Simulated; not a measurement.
# An electron started on one V atom in VClO (Pmmn), part 2 of 3

Aim: find out whether an added electron stays on one V atom in VClO (Pmmn) by distorting the lattice there, how its energy compares with the band edge, and how the answer depends on the level of theory. The model is a cell of 48 host atoms.

Plane-wave PAW DFT, PBEsol+U; relaxation of all atoms of a supercell at fixed charge in a uniform background; PAW set soft_1.

So far: The starting structure; Relaxation with the electron, PBEsol+U (4 eV).

### Step 2. Relaxation with the electron, PBEsol+U (4 eV) (continued)

Step by step:

```
step  energy less that of the first step (eV)  largest force component (eV/Å)
   1                                   0.0000                          0.8839
   2                                  -0.1893                          0.2957
   3                                   0.2850                          1.8969
   4                                  -0.2312                          0.0751
   5                                  -0.2341                          0.0277
   6                                  -0.2345                          0.0091
```

Relaxation step 3 was tried and not accepted.

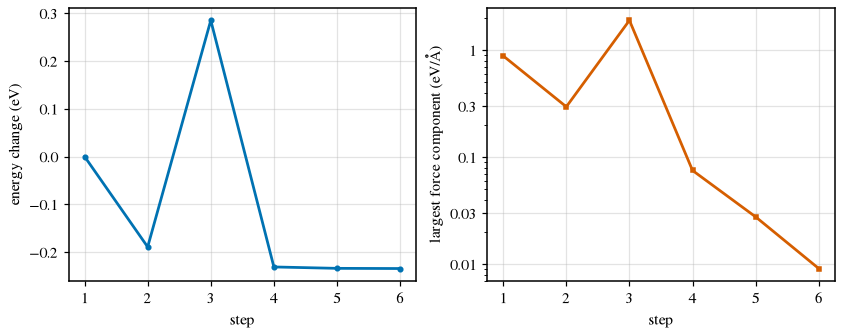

Energy and largest force along the relaxation.

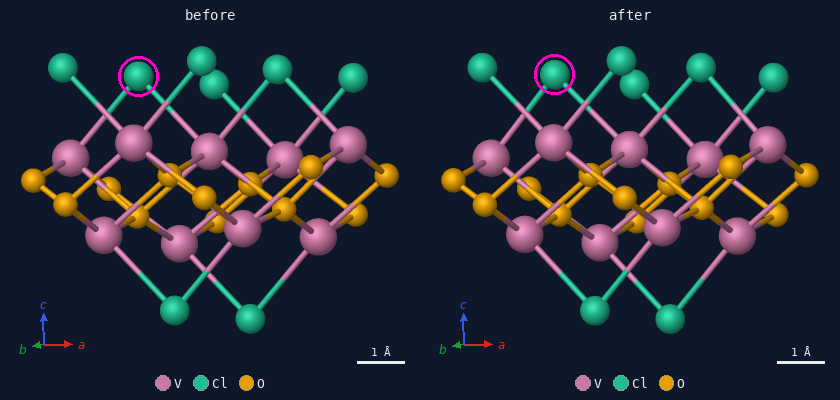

Before and after: the atoms that start within 5 Å of the centre. Cl20, which moves most, is ringed if it is among them.

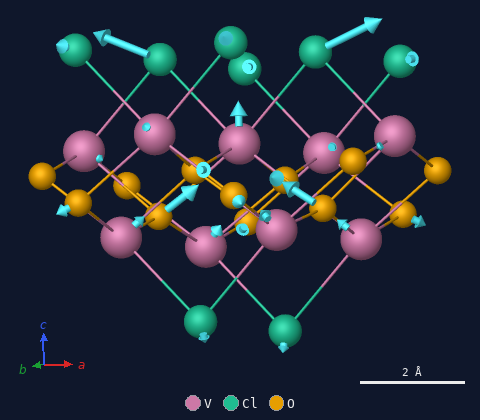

Displacements in the relaxation from the typed sites near the centre, exaggerated, the mean shift taken out; the longest in the cell stands for 0.10 Å.

The atoms that moved most (Å, from the sites as typed, ahead of the random displacement, the mean shift of all atoms taken out):

```
atom      dx      dy      dz  length
Cl20  -0.091   0.002   0.037   0.098
Cl43   0.091   0.000   0.036   0.098
 O22   0.053   0.000   0.035   0.063
 O45  -0.052   0.000   0.033   0.062
 V14   0.000   0.000   0.038   0.038
 O24   0.000   0.030   0.002   0.030
 O47   0.000  -0.029   0.001   0.030
Cl32   0.025   0.000  -0.011   0.028
```

The moves above count from the input, in which the atoms at the trial site were already displaced.

The atoms nearest to the centre after the run:

```
atom  distance (Å)
 V14         0.039
 O24         2.066
 O47         2.071
 O22         2.142
 O45         2.143
Cl43         2.470
Cl20         2.471
  V4         3.094
 V15         3.095
 V16         3.097
 V39         3.097
```

Largest changes of the moments: 0.62 μB on V14, 0.02 μB on V4 and 0.02 μB on V16. The sizes of all changes add to about 0.8 μB, shared by 1.9 atoms in effect, 84 % of it within 3.2 Å of the largest: the carrier is localised at or next to the trial site.

### Step 3. The states that it is compared with

Its energy has a meaning only beside the cell without the carrier and the carrier left in the undistorted cell, under the same functional.

Times on 4 threads of Arm Neoverse V1, shared host:

```
charge        start          kind  largest change of a moment (μB)  time
     0  ideal sites    relaxation                                -  38 s
    −1  ideal sites  single point                             0.29  38 s
```

Distances from V14, which holds the largest moment, without and with the electron:

```
atom  without (Å)  with (Å)  change (Å)
 O24         1.98      2.08        0.10
 O47         1.98      2.08        0.10
 O22         2.09      2.17        0.08
 O45         2.09      2.17        0.08
Cl43         2.38      2.44        0.06
Cl20         2.38      2.44        0.06
```

Among the unlike neighbours of V14, the distance changes most, or as much as any, to O24, from 1.98 to 2.08 Å.

### Step 4. States in the gap, PBEsol+U (4 eV)

A single point on the relaxed atoms asks for the levels and how far each is spread.

The input, qm1_M1_trap.U4/input.yaml:

```yaml
crystal:
  lattice:
    - [6.65694836, 7.56533007, 0.0]
    - [-6.65694836, 7.56533007, 0.0]
    - [0.0, 0.0, 8.3486129]
  atoms:
    - { symbol: V, position: [0.124509, 0.374568, 0.110369], spin: 2.0 }
    - { symbol: V, position: [0.375064, 0.12512, 0.108885], spin: 2.0 }
    - { symbol: V, position: [0.125561, 0.124707, 0.889785], spin: -2.0 }
    - { symbol: V, position: [0.374446, 0.376671, 0.892035], spin: -2.0 }
    - { symbol: Cl, position: [0.000122, 0.250126, 0.685122] }
    - { symbol: Cl, position: [0.251371, 0.000652, 0.686163] }
    - { symbol: Cl, position: [-0.00179, 0.002055, 0.312555] }
    - { symbol: Cl, position: [0.248888, 0.248161, 0.314216] }
    - { symbol: O, position: [0.000575, -0.00033, 0.957025] }
    - { symbol: O, position: [0.250219, 0.248118, 0.958316] }
    - { symbol: O, position: [-0.000776, 0.249352, 0.038195] }
    - { symbol: O, position: [0.250222, 0.000458, 0.041119] }
    - { symbol: V, position: [0.12572, 0.87452, 0.109508], spin: 2.0 }
    - { symbol: V, position: [0.37509, 0.625167, 0.11451], spin: 3.0 }
    - { symbol: V, position: [0.126628, 0.624474, 0.891979], spin: -2.0 }
    - { symbol: V, position: [0.375779, 0.8736, 0.891948], spin: -2.0 }
    - { symbol: Cl, position: [-0.000385, 0.748926, 0.68614] }
    - { symbol: Cl, position: [0.250571, 0.500691, 0.684974] }
    - { symbol: Cl, position: [-0.00191, 0.499018, 0.314193] }
    - { symbol: Cl, position: [0.243433, 0.757148, 0.318189] }
    - { symbol: O, position: [-0.001851, 0.500307, 0.958242] }
    - { symbol: O, position: [0.246939, 0.753346, 0.954783] }
    - { symbol: O, position: [-0.000163, 0.74998, 0.041179] }
    - { symbol: O, position: [0.244472, 0.494499, 0.036967] }
    - { symbol: V, position: [0.624502, 0.375766, 0.109432], spin: 2.0 }
    - { symbol: V, position: [0.875115, 0.125142, 0.107588], spin: 2.0 }
    - { symbol: V, position: [0.624676, 0.125502, 0.889825], spin: -2.0 }
    - { symbol: V, position: [0.874719, 0.3756, 0.889799], spin: -2.0 }
    - { symbol: Cl, position: [0.498491, 0.249259, 0.686265] }
    - { symbol: Cl, position: [0.750233, 0.000181, 0.685137] }
    - { symbol: Cl, position: [0.501289, 0.00211, 0.3142] }
    - { symbol: Cl, position: [0.752053, 0.248251, 0.312472] }
    - { symbol: O, position: [0.499992, 0.002092, 0.958344] }
    - { symbol: O, position: [0.749645, 0.250602, 0.956971] }
    - { symbol: O, position: [0.499954, 0.249806, 0.04123] }
    - { symbol: O, position: [0.750933, 0.000979, 0.038181] }
    - { symbol: V, position: [0.62572, 0.875698, 0.110381], spin: 2.0 }
    - { symbol: V, position: [0.87513, 0.625167, 0.108865], spin: 2.0 }
    - { symbol: V, position: [0.623614, 0.625903, 0.891958], spin: -2.0 }
    - { symbol: V, position: [0.875585, 0.87469, 0.889766], spin: -2.0 }
    - { symbol: Cl, position: [0.499849, 0.749839, 0.684883] }
    - { symbol: Cl, position: [0.750679, 0.501376, 0.686197] }
    - { symbol: Cl, position: [0.506928, 0.493349, 0.318107] }
    - { symbol: Cl, position: [0.752188, 0.751433, 0.314242] }
    - { symbol: O, position: [0.503337, 0.496923, 0.954605] }
    - { symbol: O, position: [0.752163, 0.75001, 0.958251] }
    - { symbol: O, position: [0.505793, 0.755779, 0.036855] }
    - { symbol: O, position: [0.750446, 0.500334, 0.041192] }
  host:
    repeats: [2, 2, 1]
    atoms:
      - { symbol: V, position: [0.25, 0.75, 0.109837], spin: 2.0 }
      - { symbol: V, position: [0.75, 0.25, 0.109837], spin: 2.0 }
      # ... 10 more atoms of the perfect host
total_charge: -1
basis:
  ecutwfc: 420
  xc_grid: 2
hamiltonian:
  xc: pbesol
  hubbard:
    sites: [{ species: V, l: d, u_eff: 4.0 }]
    projectors: ortho-atomic
  pseudopotentials: { kind: paw, paw: { folder: soft_1 }, xc_functional: pbe }
kpoints:
  mp_grid: { grid: [1, 1, 1] }
magnetization:
  spin_polarized: true
  initial_magnetization: 1
  spin_locking: { lock_magnetization: hard }
scf:
  occupations: { method: fixed }
  max_iter: 60
output:
  forces: true
  charged_corrections:
    epsilon: [4.61, 3.97, 3.24]
    static_epsilon: [9.13, 9.05, 3.93]
    defect_position: [0.375, 0.625, 0.109837]
  eigenvalues: true
  eigenstates: { localisation: true }
  populations: true
  efg: {}
  write_density: true
  write_potential: true
  volumetric_format: npy
checkpoint:
  read: "../qm1_M1_trap.U4relax.run"
  write: "../qm1_M1_trap.U4.run"
  compress: false
  write_wavefunctions: true
  write_every: 100000
```

On the command line:

```
dft run input.yaml --threads 4 --pin off --max-ram 9420MiB --backend cpu --events-out ev --progress --plain --runs-dir out
```

Numbers of over 12 decimals in the logs are rounded to 6 here.

Log:

```text
[...]
Crystal: 48 atoms, lattice volume = 840.906 Å³
Basis set: ecut = 420 eV, 16437 PW (Γ), exchange–correlation on 144×144×120 points (8 copies of the dense FFT grid, shifted against one another)
Bands: 257, of which v1, the nominal top of the filled ones, is band 209 counted from 1 (208 counted from 0)
Symmetry: 1 space group operations
[...]
k-points: 1
[...]
Stability of the state it starts from, as read at its close in the collinear treatment: not read negative (Ritz values of 1 − χ₀K, real part plus size of imaginary part, from 0.074 to 0.12, by its mixing steps under no symmetry); [...]
Starting moments: Σ|m| = 33 μB on 16 of 48 sites; this step starts from the density that it was given
[...]
iter 1 solved again at ethr=1.10e-9 eV; its pass at ethr=1.53e-11 eV (dr2=4.60e-6 eV) is discarded
[...]
SCF iter   3: F=-72111.846893 eV  HF=-72111.846893 eV  |F-HF|=4.44e-8  |Δ(HF+E_count)|=   7.19e-7  Δρ=1.29e-6 (↑1.27e-6 ↓1.29e-6)  dr2=7.59e-8  dr2_m=2.20e-9  M=1.000 μB ∫|m|=34.378 μB  ethr=2.40e-11  ⟨swp⟩=8.0  Hψ=3776  notcnv=0
SCF 1 converged in 3 iterations: F = -72111.846893 eV  dr2 = 7.59e-8
[...]
SCF converged after 3 iterations
[...]
Magnetization: 1.0000 μB (209.0000 up, 208.0000 down)
Absolute magnetization: 34.4518 μB (∫|ρ↑−ρ↓|, with the PAW one-centre terms)
[...]
Per-site moments (μB) at R_I (Å): [(1.515947, 0.790162), (1.523065, 0.812849), (-1.518302, 0.809331), [... 45 left out ...]
[...]
atom  22  O  V_zz =    +2.662087   η = 0.9834   by run symmetry: allowed
[...]
atom  24  O  V_zz =    -1.051158   η = 0.6724   by run symmetry: allowed
[...]
atom  43  Cl V_zz =    -5.574864   η = 0.9613   by run symmetry: allowed
[...]
atom  45  O  V_zz =    +2.658984   η = 0.9811   by run symmetry: allowed
[...]
atom  47  O  V_zz =    -1.050602   η = 0.6708   by run symmetry: allowed
[...]
F Makov-Payne    = n/a  (the rows are of the electrons' constant alone; dft place-levels tells what screens the charge)
[...]
--- Band table (eV) ---
[...]
Occupation matrices written to <dir>
--- Löwdin populations: 48 sites ---
  site symbol       q [e]    m [muB]
     0      V     11.6917     2.0496
     1      V     11.6738     2.0006
  [... 1 atom left out ...]
     3      V     11.6697    -1.9940
  [... 9 atoms left out ...]
    13      V     11.9611     2.8781
    14      V     11.6698    -1.9939
    15      V     11.6697    -1.9940
  [... 3 atoms left out ...]
    19     Cl      7.4123    -0.0233
  [... 1 atom left out ...]
    21      O      6.8580     0.0094
  [... 1 atom left out ...]
    23      O      6.8392    -0.0186
  [... 18 atoms left out ...]
    42     Cl      7.4124    -0.0233
  [... 1 atom left out ...]
    44      O      6.8581     0.0095
  [... 1 atom left out ...]
    46      O      6.8391    -0.0187
  [... 1 atom left out ...]
  spilling = 0.004866 (of n_electrons = 417.000000)
[key lines of the parts left out:]
Free energy (F): -72111.846893 eV
Fermi energy:    6.245726 (↑ 6.245726, ↓ 5.294650) eV
```

Wall time 19 s (4 threads of Arm Neoverse V1, shared host); peak memory 1.4 GiB; 71 s of CPU time.

From eigenstates.tsv, first k-point; energies on the run's zero. The participation number counts the atoms that a state is spread over, of 48; bands count from 0.

```
spin  band  energy (eV)  occupation  participation  largest share on  share
down   202        4.813        1.00           21.9               V39   0.08
down   203        4.826        1.00           22.1               V28   0.07
down   204        4.895        1.00           22.1               V27   0.07
down   205        4.960        1.00           19.9              Cl18   0.08
down   206        5.101        1.00           16.6                V4   0.10
down   207        5.295        1.00           16.4                V4   0.10
down   208        7.311        0.00            9.5               V40   0.15
down   209        7.502        0.00           10.7                V4   0.11
down   210        7.510        0.00           10.7               V28   0.11
down   211        7.523        0.00            8.9               V27   0.16
down   212        7.565        0.00            9.1               V15   0.15
  up   203        4.933        1.00           11.9               V25   0.17
  up   204        5.048        1.00           14.0               V37   0.15
  up   205        5.176        1.00           13.1                V2   0.14
  up   206        5.829        1.00            1.8               V14   0.73
  up   207        5.987        1.00            2.2               V14   0.66
  up   208        6.246        1.00            2.0               V14   0.70
  up   209        7.373        0.00            8.3               V26   0.25
  up   210        7.515        0.00            3.6               V38   0.37
  up   211        7.567        0.00            3.7               V25   0.36
  up   212        7.671        0.00            6.2               V26   0.34
  up   213        7.696        0.00            3.5                V1   0.37
```

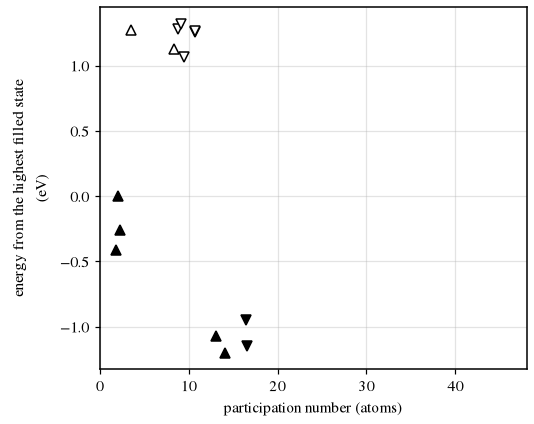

States next to the filling edge at the first k-point: energy against spread. Filled marks are occupied, open marks empty; triangles up and down are the spins.

Under PBEsol+U (4 eV) at the zone centre alone, the highest filled state is spin up, spread over 2 of 48 atoms, and the lowest empty one, 1.06 eV above it, is spin down, spread over 10 of 48 atoms.

Valence electrons by atom (Löwdin), nearest atoms first, with the excess over far atoms of the same element, which can also hold differences between inequivalent host sites (the log counts sites from 0):

```
atom  distance from the centre (Å)  electrons  excess
 V14                          0.04     11.961   0.286
 O24                          2.07      6.839  -0.015
 O47                          2.07      6.839  -0.015
 O22                          2.14      6.858   0.004
 O45                          2.14      6.858   0.004
Cl43                          2.47      7.412   0.026
Cl20                          2.47      7.412   0.026
  V4                          3.09     11.670  -0.005
```

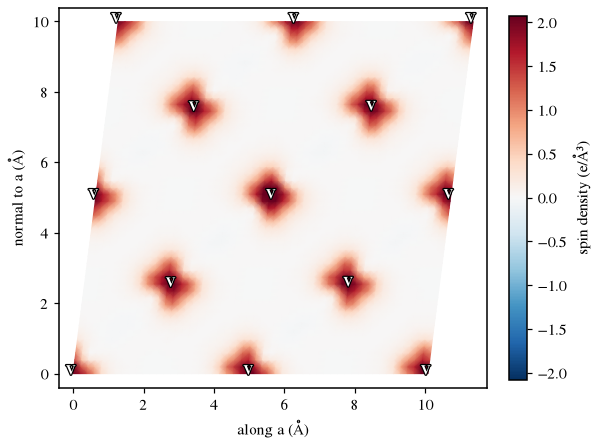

Spin density in the ab plane at fractional z = 0.110, through the centre, with atoms of V within 0.45 Å of it.

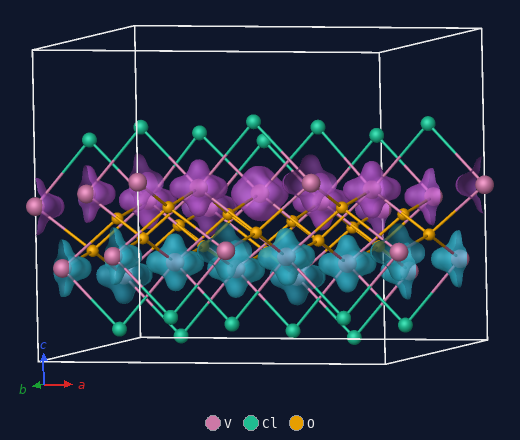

Surfaces of spin density = ±0.6 e/Å³, which hold about 50 % of the integral of its size. The two colours are the two signs.

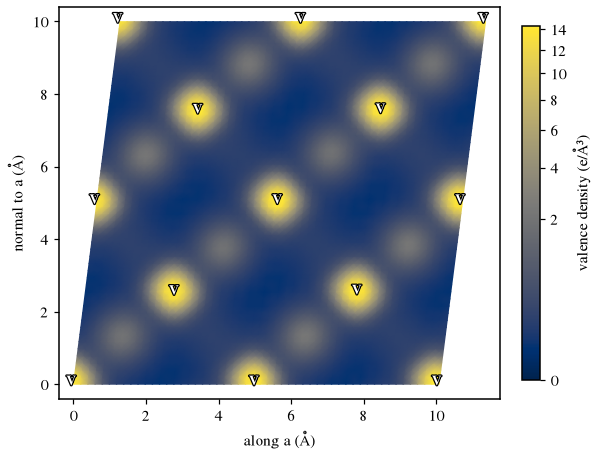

Valence density in the ab plane at fractional z = 0.110, through the centre, with atoms of V within 0.45 Å of it. It is the smooth field of the valence electrons, not physical close to the nuclei. The colour scale is stretched toward low values.

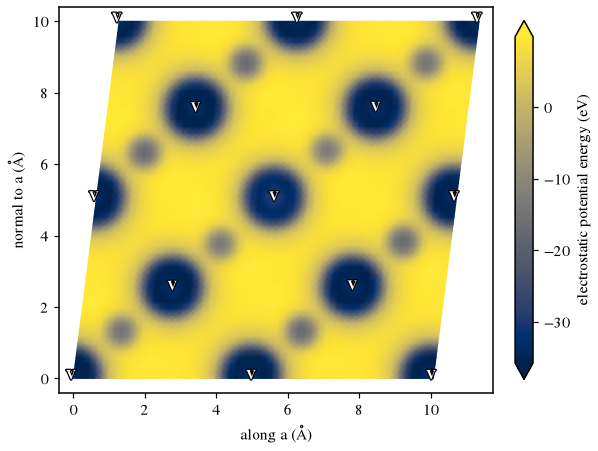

Electrostatic potential energy in the ab plane at fractional z = 0.110, through the centre, with atoms of V within 0.45 Å of it. With pseudopotentials it is smooth inside the atoms' cores, unlike the true potential.

### Step 5. Placing the level against the band edges

A charged cell interacts with its images and has another zero of potential than the host, so place-levels corrects and aligns it with a run of the defect-free crystal.

The input, levels.U4.yaml:

```yaml
host:
  run: host.U4.run
  pristine: true
states: [qm1_M1_trap.U4.run, q0_M0_ideal.U4.run]
geometry_from:
  qm1_M1_trap.U4.run: qm1_M1_trap.U4relax.run
  q0_M0_ideal.U4.run: q0_M0_ideal.U4relax.run
  host.U4.run: host.U4relax.run
chemical_potentials: {}
```

On the command line:

```
dft place-levels levels.U4.yaml -- --threads 4 --pin off --max-ram 9420MiB
```

Log:

```text
[...]
(0/-1) 1.862 eV above the valence edge, 0.145 eV under the conduction edge
formation energy of charge 0: -0.000 eV with the Fermi level at the valence edge
formation energy of charge -1: +1.862 eV with the Fermi level at the valence edge
  edges by pbesol of host.levels_from (<dir>), its mesh sampled to repeats of 8.35 Å (the valence edge -0.000 eV and the conduction edge -0.020 eV from those of the host's own run), gap 2.007 eV; the host is sampled to repeats of 8.35 Å
  the defect's cells are sampled to repeats of 8.35 Å, like sampling
  charge 0: +0.000 eV for its dipole among its images, +0.000 omitted
  charge -1: -72111.5913 eV with its correction of +0.256 eV, at epsilon [9.13, 9.05, 3.93], aligned at sites: +0.0535 eV, mean over 27 atomic sites at or beyond 4.17 Å from the defect at [0.3750, 0.6250, 0.1098], with +0.000000 for the charge's moments and [...]
  charge -1: by its spins about the atoms it stands at 0.375 0.625 0.113, with an rms radius of about 1.7 Å (1.1 1.1 0.8 Å across the planes of the cell's vectors)
  of states[1] (q0_M0_ideal.U4.run): its only k-point is the zone centre, where a defect's energies can be off by tenths of an eV or more: see "From the zone centre to a mesh" in the quickstart; stability_check_not_made
  of states[0] (qm1_M1_trap.U4.run): its only k-point is the zone centre, where a defect's energies can be off by tenths of an eV or more: see "From the zone centre to a mesh" in the quickstart; [...]
Finding the band edges on the unit cell
scf.lower_state_search is light: the run mostly follows only what its SCF or, in some runs, a test of equal spin channels shows. [...]
[...]
name "PBEsol"
  cite "Perdew et al., Phys. Rev. Lett. 100, 136406 (2008) doi:10.1103/PhysRevLett.100.136406"
  cite "Perdew, Burke & Ernzerhof, Phys. Rev. Lett. 77, 3865 (1996) doi:10.1103/PhysRevLett.77.3865"
  parent pbesol
[...]
Crystal: 12 atoms, lattice volume = 210.226 Å³
Basis set: ecut = 420 eV, 4129 PW (Γ), exchange–correlation on 72×72×120 points (8 copies of the dense FFT grid, shifted against one another)
Bands: 67, of which v1, the nominal top of the filled ones, is band 52 counted from 1 (51 counted from 0)
Symmetry: 8 space group operations
[...]
k-points: 3 of 4
[...]
Starting moments: Σ|m| = 6 μB on 4 of 12 sites
Starting magnetic order: antiferromagnet; an inversion exchanges its spin sublattices: spin-degenerate at every k-point
[...]
SCF iter   1: F=—  HF=-18040.932899 eV  |F-HF|=—  |Δ(HF+E_count)|=         —  Δρ=1.19e-1 (↑1.19e-1 ↓1.19e-1)  dr2=2.75e2  dr2_m=5.72e0  M=0.000 μB ∫|m|=13.242 μB  β_m=1.00  ethr=3.10e-3  ⟨swp⟩=5.2  Hψ=1339  notcnv=0  defer=74
all-band conjugate gradients solve this SCF's bands
[...]
SCF iter   2: F=—  HF=-18026.309374 eV  |F-HF|=—  |Δ(HF+E_count)|=    1.46e1  Δρ=4.19e-2 (↑4.19e-2 ↓4.19e-2)  dr2=8.31e0  dr2_m=1.45e0  M=0.000 μB ∫|m|=9.313 μB  β_m=0.30  ethr=3.10e-3  ⟨swp⟩=4.0  Hψ=914  notcnv=0  defer=76
WARN: iter 2: σ=0 fill of 52 bands saw a band overlap (occupied 6.3209 eV > unoccupied 6.2204 eV) — on an unconverged iterate often a transient of an unconverged empty band; one that stands at the close is told there (band_overlap_at_count); [...]
SCF iter   3: F=—  HF=-18026.985479 eV  |F-HF|=—  |Δ(HF+E_count)|=   6.76e-1  Δρ=2.63e-2 (↑2.63e-2 ↓2.62e-2)  dr2=3.34e0  dr2_m=6.43e-1  M=0.000 μB ∫|m|=9.363 μB  β_m=1.00  ethr=3.10e-3  ⟨swp⟩=2.3  Hψ=774  notcnv=0  defer=60
[...]
SCF iter  13: F=—  HF=-18029.656205 eV  |F-HF|=—  |Δ(HF+E_count)|=   7.93e-3  Δρ=8.51e-4 (↑8.51e-4 ↓8.51e-4)  dr2=2.13e-5  dr2_m=1.39e-3  M=0.000 μB ∫|m|=8.450 μB  β_m=0.30  ethr=1.67e-7  ⟨swp⟩=2.3  Hψ=660  notcnv=0  defer=78
[...]
spin-set hold released at iteration 13 (site moments contracting): the magnetisation degrees of freedom join the quasi-Newton model from the next iteration; the mixer history was flushed
SCF iter  14: F=—  HF=-18029.660805 eV  |F-HF|=—  |Δ(HF+E_count)|=   4.60e-3  Δρ=7.40e-4 (↑7.40e-4 ↓7.40e-4)  dr2=6.68e-5  dr2_m=1.03e-3  M=0.000 μB ∫|m|=8.433 μB  β_m=0.64  ethr=2.05e-8  ⟨swp⟩=2.3  Hψ=692  notcnv=0  defer=64
[...]
SCF iter  20: F=-18029.668095 eV  HF=-18029.668095 eV  |F-HF|=2.91e-10  |Δ(HF+E_count)|=   6.66e-8  Δρ=1.11e-6 (↑1.11e-6 ↓1.10e-6)  dr2=3.60e-9  dr2_m=1.22e-9  M=0.000 μB ∫|m|=8.364 μB  ethr=9.62e-11  ⟨swp⟩=11.0  Hψ=1667  notcnv=0
SCF 1 converged in 20 iterations: F = -18029.668095 eV  dr2 = 3.60e-9
[...]
NSCF: frozen V_eff on 52 k-points
[...]
SCF converged after 20 iterations
Magnetization: 0.0000 μB (52.0000 up, 52.0000 down)
Absolute magnetization: 8.3826 μB (∫|ρ↑−ρ↓|, with the PAW one-centre terms)
[...]
Per-site moments (μB) at R_I (Å): [(1.529514, 0.815640), (1.529514, 0.815640), (-1.529514, 0.815640), [... 9 left out ...]
Free energy (F): -18029.668095 eV
[...]
Internal energy: -18029.668095 eV  (E = F + TS)
E sigma→0 (E₀):  -18029.668095 eV
Fermi energy:    5.219055 eV
[...]
--- Band table (eV; the first three rows and the last of 6) ---
[...]
[... further k-points left out ...]
  band table: 67 of 67 bands, residual norms ≤ 1.0e-3 eV; checked for missing levels (by up to 7 random probe vectors, on a GPU possibly others besides, in at most 1 round, or by a solve in the whole basis): settled at every k-point
Occupation matrices written to <dir>
Analysis tables were printed to stdout; those that stand in <dir> are files there too
```

It took 2.1 min on 4 threads.

Counted from the neutral cell, this state lies 0.14 eV below a free electron at the conduction bottom.

(Continued in part 3 of 3.)

[Logs are printed without paths, hosts, clocks, repeated set-up lines and the standing remarks that a program may print on its own settings, such as how far it seeks lower states.]

[Hosts, paths, dates, database ids (printed as entryN), source tags and the programs' standing remarks are cut or masked in the printed files.]

[For some hosts the program warned that the k-mesh of the response run may be too coarse for force constants and the static dielectric constant; such warnings are not shown here.]
